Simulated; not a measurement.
# CH2 (singlet): correlated methods under varied settings at distance C1–H2 = 0.881 Å

Aim: run CH2 (singlet) at one geometry under a spread of methods and options, and see what each costs and gives.

Method: the settings change from run to run; program: unnamed code, Gaussian basis.

21 further runs of the same task are left out: 15 that didn't finish, 6 set aside as unsound or not needed.

## 1. The system

The geometry derives from a PBE0/def2-TZVP stationary point (not a proven minimum). One bond is set to the value named and the two fragments are kept rigid.

3 atoms, charge 0, spin multiplicity 1.

Atoms are counted from 1 here; the program's logs count them from 0.

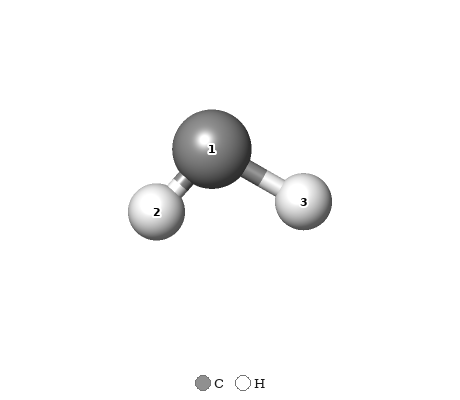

The geometry (carbon grey, hydrogen white); atoms are numbered from 1 in the order of the file.

Geometry (Å):

```xyz
3
CH2
C     0.0000   -0.0905   -0.0129
H     0.0000    0.4663   -0.6956
H     0.0000    0.6126    0.8492
```

## 2. HF/def2-SVPD

Input file in.yaml:

```yaml
crystal:
  periodic: [false, false, false]
  atoms:
    - {symbol: C, position_ang: [0.000000, -0.090547, -0.012892]}
    - {symbol: H, position_ang: [0.000000, 0.466313, -0.695584]}
    - {symbol: H, position_ang: [0.000000, 0.612647, 0.849201]}
basis:
  gaussian: {orbitals: def2-SVPD}
magnetization: {spin_polarized: true, initial_magnetization: 0}
hamiltonian: {xc: hf}
accuracy: high
scf: {lower_state_search: full}
output: {orbitals: {seedname: orbitals}}
```

Run with:

```sh
dft run in.yaml --threads 1 --pin off --events-out ev --progress --plain --max-ram 2393MiB
```

The program printed:

```text
Functional definition: HF
  name "HF"
  cite "Fock, Z. Phys. 61, 126 (1930) doi:10.1007/BF01340294"
  parent pbe
  exchange = exact_x
  correlation = 0
676 factors; integrals over basis functions are off by at most 3.5e-9 eV
mean field evaluation 1: about -1055.4321 eV, gradient 6.9e0 eV
mean field evaluation 2: about -1055.4318 eV, gradient 6.9e0 eV
mean field evaluation 4: about -1055.7800 eV, gradient 4.2e-1 eV
mean field evaluation 8: about -1055.7827 eV, gradient 3.2e-8 eV
mean field evaluation 16: about -1056.3352 eV, gradient 1.3e-3 eV
mean field evaluation 32: about -1055.8220 eV, gradient 1.5e0 eV
mean field evaluation 64: about -1056.3238 eV, gradient 1.4e0 eV
mean field evaluation 96: about -1055.5193 eV, gradient 5.0e0 eV
mean field -1056.33525509 eV, -38.8196046148 hartree, gradient 1.6e-8 eV, S^2 0.741548; 7 other end points of the search recorded, 0 dependent functions left out
reference -1056.33525509 eV, -38.8196046148 hartree; 4, 4 occupied and 32, 32 virtual orbitals, 676 factors
Total energy: -1056.33525509 eV, -38.8196046148 hartree
```

It took 0.78 s on 1 thread of Arm Neoverse V2, shared host.

From the report: ⟨S²⟩ of the determinant 0.742 (pure singlet: 0.00). The determinant is far from a pure spin state, so its energy mixes those of several spin states (harmless only where they are near-degenerate, as at dissociation).

## 3. CCSDTQ on RHF/6-31G

Input file in.yaml:

```yaml
crystal:
  periodic: [false, false, false]
  atoms:
    - {symbol: C, position_ang: [0.000000, -0.090547, -0.012892]}
    - {symbol: H, position_ang: [0.000000, 0.466313, -0.695584]}
    - {symbol: H, position_ang: [0.000000, 0.612647, 0.849201]}
basis:
  gaussian: {orbitals: 6-31G}
magnetization: {spin_polarized: false}
correlation: {method: ccsdtq, electrons: outside_noble_gas}
scf: {lower_state_search: off}
```

Same command.

The program printed (excerpt; [...] marks lines left out):

```text
Functional definition: HF
  name "HF"
  cite "Fock, Z. Phys. 61, 126 (1930) doi:10.1007/BF01340294"
  parent pbe
[...]
282 factors; integrals over basis functions are off by at most 4.3e-8 eV
[...]
mean field -1055.94077183 eV, -38.8051076224 hartree, gradient 1.9e-6 eV, S^2 0.000000; 0 other end points of the search recorded, 0 dependent functions left out
1 core orbitals not correlated: weight in the atoms' cores, before any rotation towards them, 1.000 or more for the frozen orbitals, at most 0.000 for the correlated occupied ones
reference -1055.94077183 eV, -38.8051076224 hartree; 3, 3 occupied and 9, 9 virtual orbitals, 282 factors
second order -1.64063472 eV of doubles, -0.00000000 eV of singles
cycle   1  -1.98432836 eV  change   -3.4e-1 eV  update   5.0e-2
[...]
cycle  15  -2.25917308 eV  change   -2.6e-7 eV  update   1.9e-7
Total energy: -1058.19994491 eV, -38.8881307017 hartree
Checks for a lower state left out: stability, starts, cluster_reference, orbital_swaps, neighbouring_geometries, increment
```

Wall time 0.66 s (1 thread of Arm Neoverse V2, shared host).

From the report: correlation -2.2592 eV; T1 0.007; largest double amplitude 0.20.

## 4. NEVPT4(SD)(2,5)/cc-pVDZ

Edit in.yaml of step 3 so:

```diff
@@ -7,5 +7,4 @@
 basis:
-  gaussian: {orbitals: 6-31G}
-magnetization: {spin_polarized: false}
-correlation: {method: ccsdtq, electrons: outside_noble_gas}
+  gaussian: {orbitals: cc-pVDZ}
+correlation: {method: fic_nevpt4_sd, electrons: outside_noble_gas, active_space: {window: {electrons: 2, orbitals: 5}}}
 scf: {lower_state_search: off}
```

Launched as before.

The program printed (excerpt; [...] marks lines left out):

```text
Functional definition: HF
  name "HF"
  cite "Fock, Z. Phys. 61, 126 (1930) doi:10.1007/BF01340294"
  parent pbe
[...]
218 factors; integrals over basis functions are off by at most 1.2e-3 eV
[...]
mean field -1056.62360556 eV, -38.8302012990 hartree, gradient 4.0e-6 eV, S^2 0.000000; 0 other end points of the search recorded, 0 dependent functions left out
reference -1056.62360556 eV, -38.8302012990 hartree; 4, 4 occupied and 20, 20 virtual orbitals, 218 factors
state -1057.61357474 eV, -38.8665819953 hartree
state -1057.61357474 eV, -38.8665819953 hartree; corrected -1060.25850803 eV, -38.9637815012 hartree
Total energy: -1060.25850803 eV, -38.9637815012 hartree
Checks for a lower state left out: stability, starts, cluster_reference, orbital_swaps, neighbouring_geometries, increment
```

Run time: 0.63 s. Hardware: 1 thread of Arm Neoverse V2, shared host.

From the report: 17 determinants; active occupations 1.91, 0.08, 0.01, 0.01, 0.00.

## 5. CISD/pcseg-2

Input file in.yaml:

```yaml
crystal:
  periodic: [false, false, false]
  atoms:
    - {symbol: C, position_ang: [0.000000, -0.090547, -0.012892]}
    - {symbol: H, position_ang: [0.000000, 0.466313, -0.695584]}
    - {symbol: H, position_ang: [0.000000, 0.612647, 0.849201]}
basis:
  gaussian: {orbitals: pcseg-2}
correlation: {active_space: {ras: {orbitals: [3, 0, 54], electrons: 6, max_holes: 2, max_particles: 2}, fixed_orbitals: true}}
```

The command is unchanged.

The program printed:

```text
Functional definition: HF
  name "HF"
  cite "Fock, Z. Phys. 61, 126 (1930) doi:10.1007/BF01340294"
  parent pbe
  exchange = exact_x
  correlation = 0
328 factors; integrals over basis functions are off by at most 1.2e-3 eV
mean field evaluation 1: about -1056.6584 eV, gradient 1.2e1 eV
mean field evaluation 2: about -1056.6593 eV, gradient 1.2e1 eV
mean field evaluation 4: about -1057.0753 eV, gradient 8.4e-1 eV
mean field evaluation 8: about -1057.0798 eV, gradient 1.4e-3 eV
mean field -1057.07975756 eV, -38.8469645758 hartree, gradient 9.3e-6 eV, S^2 0.000000; 0 other end points of the search recorded, 0 dependent functions left out
reference -1057.07975756 eV, -38.8469645758 hartree; 4, 4 occupied and 54, 54 virtual orbitals, 328 factors
state -1061.26133214 eV, -39.0006346075 hartree
Total energy: -1061.26133214 eV, -39.0006346075 hartree
```

It took 0.87 s on 1 thread of Arm Neoverse V2, shared host.

From the report: 19,495 determinants.

## 6. CCSD(T) on UHF/cc-pVDZ

Input file in.yaml:

```yaml
crystal:
  periodic: [false, false, false]
  atoms:
    - {symbol: C, position_ang: [0.000000, -0.090547, -0.012892]}
    - {symbol: H, position_ang: [0.000000, 0.466313, -0.695584]}
    - {symbol: H, position_ang: [0.000000, 0.612647, 0.849201]}
basis:
  gaussian: {orbitals: cc-pVDZ}
magnetization: {spin_polarized: true, initial_magnetization: 0}
correlation: {method: ccsd_t, electrons: all}
output: {forces: true}
```

The command is unchanged.

The program printed (excerpt; [...] marks lines left out):

```text
Functional definition: HF
  name "HF"
  cite "Fock, Z. Phys. 61, 126 (1930) doi:10.1007/BF01340294"
  parent pbe
[...]
218 factors; integrals over basis functions are off by at most 1.2e-3 eV
[...]
mean field -1057.17272937 eV, -38.8503812268 hartree, gradient 3.9e-6 eV, S^2 0.734846; 8 other end points of the search recorded, 0 dependent functions left out
determinant -1057.17272937 eV, -38.8503812268 hartree, with singles and doubles -1060.41422012 eV, -38.9695038150 hartree
determinant -1056.37456872 eV, -38.8210493639 hartree, with singles and doubles -1060.02072468 eV, -38.9550431242 hartree
determinant -1057.17272937 eV, -38.8503812268 hartree, with singles and doubles -1060.41608657 eV, -38.9695724058 hartree
determinant -1056.37456872 eV, -38.8210493639 hartree, with singles and doubles -1060.04675786 eV, -38.9559998258 hartree
determinant -1056.62360556 eV, -38.8302012990 hartree, with singles and doubles -1060.30840193 eV, -38.9656150682 hartree
reference -1057.17272937 eV, -38.8503812268 hartree; 4, 4 occupied and 20, 20 virtual orbitals, 218 factors
second order -2.64664026 eV of doubles, -0.00000000 eV of singles
cycle   1  -3.24335513 eV  change    2.1e-6 eV  update   1.4e-6
[...]
cycle   3  -3.24335441 eV  change   -5.0e-7 eV  update   2.7e-7
perturbative correction -0.05957832 eV, -0.0021894627 hartree
[...]
Total energy: -1060.47566209 eV, -38.9717617655 hartree
Atom 0 at     0.000000    -0.090547    -0.012892 Å, force    -0.000000    -7.877189    12.085169 eV/Å
Atom 1 at     0.000000     0.466313    -0.695584 Å, force    -0.000000     8.677736   -12.873661 eV/Å
Atom 2 at     0.000000     0.612647     0.849201 Å, force     0.000000    -0.800547     0.788492 eV/Å
Dipole moment:    -0.000000     0.248548    -0.027294 e Å
```

It took 1.1 s on 1 thread of Arm Neoverse V2, shared host.

From the report: ⟨S²⟩ of the determinant 0.735 (pure singlet: 0.00); correlation -3.3029 eV; T1 0.005; largest double amplitude 0.08. The determinant is far from a pure spin state, so its energy mixes those of several spin states (harmless only where they are near-degenerate, as at dissociation).

## 7. CCSDT/cc-pVDZ

Edit in.yaml of step 6 so:

```diff
@@ -9,3 +9,5 @@
 magnetization: {spin_polarized: true, initial_magnetization: 0}
-correlation: {method: ccsd_t, electrons: all}
-output: {forces: true}
+hamiltonian: {xc: {name: B3LYP}}
+correlation: {method: ccsdt, electrons: valence}
+accuracy: high
+scf: {lower_state_search: light}
```

Same command.

The program printed (excerpt; [...] marks lines left out):

```text
Functional definition: B3LYP
  name "B3LYP"
  cite "Stephens, Devlin, Chabalowski & Frisch, J. Phys. Chem. 98, 11623 (1994) doi:10.1021/j100096a001"
  cite "Becke, Phys. Rev. A 38, 3098 (1988) doi:10.1103/PhysRevA.38.3098"
  cite "Lee, Yang & Parr, Phys. Rev. B 37, 785 (1988) doi:10.1103/PhysRevB.37.785"
  cite "Vosko, Wilk & Nusair, Can. J. Phys. 58, 1200 (1980) doi:10.1139/p80-159"
[...]
463 factors; integrals over basis functions are off by at most 2.4e-9 eV
[...]
mean field -1063.70923889 eV, -39.0905935213 hartree, gradient 1.6e-8 eV, S^2 0.639376; 5 other end points of the search recorded, 0 dependent functions left out
1 core orbitals not correlated: weight in the atoms' cores, before any rotation towards them, 1.000 or more for the frozen orbitals, at most 0.000 for the correlated occupied ones
reference -1057.07218871 eV, -38.8466864257 hartree; 3, 3 occupied and 20, 20 virtual orbitals, 463 factors
second order -2.65651726 eV of doubles, -0.05865588 eV of singles
cycle   1  -3.12786986 eV  change   -4.1e-1 eV  update   4.0e-2
[...]
cycle  36  -3.25480407 eV  change  -3.9e-10 eV  update  1.8e-10
Total energy: -1060.32699278 eV, -38.9662982691 hartree
```

Wall time 4.4 s (1 thread of Arm Neoverse V2, shared host).

From the report: ⟨S²⟩ of the determinant 0.639 (pure singlet: 0.00); correlation -3.2548 eV; T1 0.166; largest double amplitude 0.26. The determinant is far from a pure spin state, so its energy mixes those of several spin states (harmless only where they are near-degenerate, as at dissociation). The orbitals are Kohn-Sham ones, so correlation energy and T1 don't compare with those on Hartree-Fock orbitals.

## 8. The runs in one table

Where basis and cores are those of an earlier FCI/cc-pVDZ run (-1060.3481 eV), and the state is the same kind, the miss against it is given.

| level | correlated | functions | energy (eV) | from FCI (meV) | time |
| --- | --- | --- | --- | --- | --- |
| HF/def2-SVPD |  | 36 | -1056.3353 |  | 0.78 s |
| CCSDTQ on RHF/6-31G | outside noble gas | 13 | -1058.1999 |  | 0.66 s |
| NEVPT4(SD)(2,5)/cc-pVDZ | outside noble gas | 24 | -1060.2585 | 89.6 | 0.63 s |
| CISD/pcseg-2 | valence | 58 | -1061.2613 |  | 0.87 s |
| CCSD(T) on UHF/cc-pVDZ | all | 24 | -1060.4757 |  | 1.1 s |
| CCSDT/cc-pVDZ (on B3LYP orbitals) | valence | 24 | -1060.3270 | 21.1 | 4.4 s |

## 9. What came out

```
quantity                                     value
    runs                                         6
quickest           NEVPT4(SD)(2,5)/cc-pVDZ, 0.63 s
 slowest  CCSDT/cc-pVDZ (on B3LYP orbitals), 4.4 s
```

In words: Total energies in different bases, with other cores or another treatment of relativity can't be set against each other. CCSDT/cc-pVDZ (on B3LYP orbitals) took 7 times as long as NEVPT4(SD)(2,5)/cc-pVDZ; the jobs differ in more than the method. Among the correlated runs with a miss given, it spans +21 to +90 meV. Cores frozen from Kohn-Sham orbitals shift the total energy.
